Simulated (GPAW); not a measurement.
# SiC (Moissanite): one start, several treatments of the self-energy

Aim: compare treatments of exchange, screening and correlation for the gap of SiC (Moissanite).

Program: GPAW 26.7.0. Level of theory: PBE and many-body steps on it, plane waves. Results are calculated unless marked as measured.

**Experimental background.**

- Gap 3.33 eV: band gap at cryogenic temperature; bulk crystal (literature value) (quoted in “Silicon carbide diodes for neutron detection”, 2020, arxiv:2009.14696).

This is a report of a sequence of runs, with most program output left out.

## 1. The starting structure

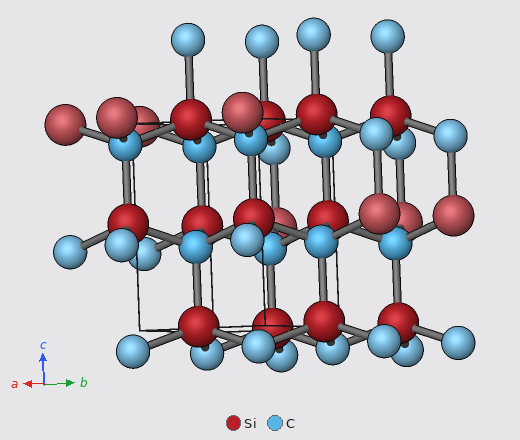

The starting structure, seen slightly off an axis (silicon red, carbon blue). 2×2×1 cells are drawn. Some periodic images of atoms are drawn too.

Structure file:

```xyz
4
Lattice="3.0760 0.0000 0.0000 -1.5380 2.6639 0.0000 0.0000 0.0000 5.0480" Properties=species:S:1:pos:R:3 pbc="T T T"
Si    0.0000    1.7759    0.0000
Si    1.5380    0.8880    2.5240
C     0.0000    1.7759    1.9435
C     1.5380    0.8880    4.4675
```

The cell and positions come from the Crystallography Open Database and are kept as given unless a step says otherwise.

## 2. Empty states on the mesh, 6×6×4 mesh, 182 bands

This step: GPAW 26.7.0; DFT, PBE, plane waves, PAW.

The sums over transitions need many empty states on a uniform mesh; this step solves for them.

File run.py:

```python
import json
import numpy as np
from gpaw.mpi import world
from gpaw import GPAW

calc = GPAW('gs.gpw').fixed_density(kpts={'size': (6, 6, 4), 'gamma': True},
    parallel={'domain': 1, 'band': 1},
    txt='nscf.txt')
calc.diagonalize_full_hamiltonian(nbands=182)
calc.write('full.gpw', mode='all')
res = {}
kpts = calc.get_ibz_k_points()
res['kpts'] = kpts
res['eigenvalues'] = [calc.get_eigenvalues(kpt=k) for k in range(len(kpts))]
res['n_electrons'] = calc.get_number_of_electrons()

if world.rank == 0:
    with open('result.json', 'w') as f:
        json.dump(res, f, default=lambda x: x.tolist())
```

The run is started by

```bash
$ mpirun -n 4 gpaw python run.py
```

The job ended after 13 s (4 MPI ranks of Intel Xeon Platinum 8559C (Emerald Rapids), shared host; peak memory 1.6 GiB; 50 s of CPU time).

This step gave:

```
gap                                                           : 2.315 eV
k of the valence top                                          : 0, 0, 0
k of the conduction bottom                                    : 0.3333, 0.3333, 0
least direct gap                                              : 4.070 eV
k points computed                                             : 24
lowest point of the top converged band, above the valence top : 132.5439 eV
```

On this mesh the gap is 2.315 eV.

## 3. G0W0, Godby-Needs plasmon pole

G0W0 replaces the xc potential by the self-energy, built once from these orbitals. Only a window of levels is corrected, while the sums run over the empty bands that the input names.

This step: G0W0 with a vertex from the rALDA kernel on PBE, plane waves, PAW.

File run.py:

```python
import json
import numpy as np
from gpaw.mpi import world
from gpaw.response.g0w0 import G0W0

gw = G0W0('full.gpw',
    filename='gw',
    kpts=[0, 14, 21],
    bands=(6, 10),
    ecut=150,
    nbands=172,
    integrate_gamma='WS',
    ppa=True,
    xc='rALDA',
    fxc_mode=None,
    fxc_modes=['GWP', 'GWS', 'GWG'],
    do_GW_too=True)
gw.calculate()
res = {mode: {k: v for k, v in r.items() if k != 'sigma_eskwn'}
       for mode, r in gw.all_results.items()}

if world.rank == 0:
    with open('result.json', 'w') as f:
        json.dump(res, f, default=lambda x: x.tolist())
```

The run is started by

```bash
$ mpirun -n 4 gpaw python run.py
```

It took 12 min on 4 MPI ranks; peak memory 3.2 GiB; 47 min of CPU time.

This step gave:

* gap with the vertex in the polarisability: 2.919 eV
* gap with the vertex in the self-energy: 3.296 eV
* gap with the vertex in both: 3.190 eV
* G0W0 gap on the points computed: 3.043 eV
* least direct G0W0 gap on the computed points: 5.047 eV
* Z at the valence top: 0.7978
* Z at the conduction bottom: 0.8281
* starting gap on the mesh: 2.315 eV
* k of the valence top: 0, 0, 0
* k of the conduction bottom: 0.3333, 0.3333, 0

The gap on the mesh goes from 2.31 eV to 3.04 eV, a correction of +0.73 eV.

## 4. G0W0 with rALDA vertex

Edit run.py of step 3 so:

```diff
@@ -9,4 +9,4 @@
     bands=(6, 10),
-    ecut=150,
-    nbands=172,
+    ecut=90,
+    nbands=80,
     integrate_gamma='WS',
@@ -14,5 +14,3 @@
     xc='rALDA',
-    fxc_mode=None,
-    fxc_modes=['GWP', 'GWS', 'GWG'],
-    do_GW_too=True)
+    fxc_mode='GWG')
 gw.calculate()
```

The run is started by

```bash
$ mpirun -n 4 gpaw python run.py
```

It took 2.1 min on 4 MPI ranks; peak memory 2.1 GiB.

This step gave:

- quasiparticle gap on the points computed: 3.053 eV
- least direct quasiparticle gap on the computed points: 5.061 eV
- Z at the valence top: 0.8057
- Z at the conduction bottom: 0.8384
- starting gap on the mesh: 2.315 eV
- k of the valence top: 0, 0, 0
- k of the conduction bottom: 0.3333, 0.3333, 0

Against G0W0 in GPAW (6×6×4 mesh, 172 bands, screening to 150 eV, Godby-Needs plasmon pole), the gap moves by +0.011 eV.

## 5. The runs together

Times are wall times on 4 MPI ranks of Intel Xeon Platinum 8559C (Emerald Rapids), shared host, good to a factor of about two.

```tsv
run	mesh	bands	screening cutoff (eV)	DFT gap (eV)	gap on the mesh (eV)	direct (eV)	time
G0W0, Godby-Needs plasmon pole	6×6×4	172	150	2.315	3.043	5.047	12 min
G0W0 with rALDA vertex	6×6×4	80	90	2.315	3.053	5.061	2.1 min
```

## 6. What came out

```yaml
g0w0_godby_needs_plasmon_pole: 3.043 eV
g0w0_with_ralda_vertex: 3.053 eV
known_limits: not at the basis limit
```

**Reading.** G0W0 with rALDA vertex: +0.011 eV against G0W0, Godby-Needs plasmon pole, at other bands or cutoff, so not like for like. With the rALDA kernel as a vertex the gap is 2.92 eV (in the polarisability), 3.30 eV (in the self-energy) and 3.19 eV (in both), against 3.04 eV without. Against experiment, by G0W0, Godby-Needs plasmon pole: the gap of 3.04 eV lies −0.29 eV from the measured 3.33 eV (kind not stated, quoted 2020). These are gaps on the mesh, at modest bands and cutoff. The calculation has static nuclei and no excitons; a measured gap holds zero-point and thermal motion, which mostly lowers it. Bands and cutoff are finite, so the gap is not at the basis limit. The miss can reach some tenths of an eV and take either sign; the mesh is an error of its own. These stock PAW sets were not made for GW. In the G0W0 runs levels were corrected at 3 k points alone, so a gap called «on the mesh» is the least over those, and an edge elsewhere would be missed.

[Paths, hosts, dates, memory and timing lines, banners, echoed tables and standing remarks are left out of the program output.]

[Logs are printed without paths, hosts, clocks, repeated set-up lines and the standing remarks that a program may print on its own settings, such as how far it seeks lower states.]

[Runs of the session that timed out or met a known fault of the program may be left out.]

[Hosts, paths, dates, database ids (printed as entryN), source tags and the programs' standing remarks are cut or masked in the printed files.]
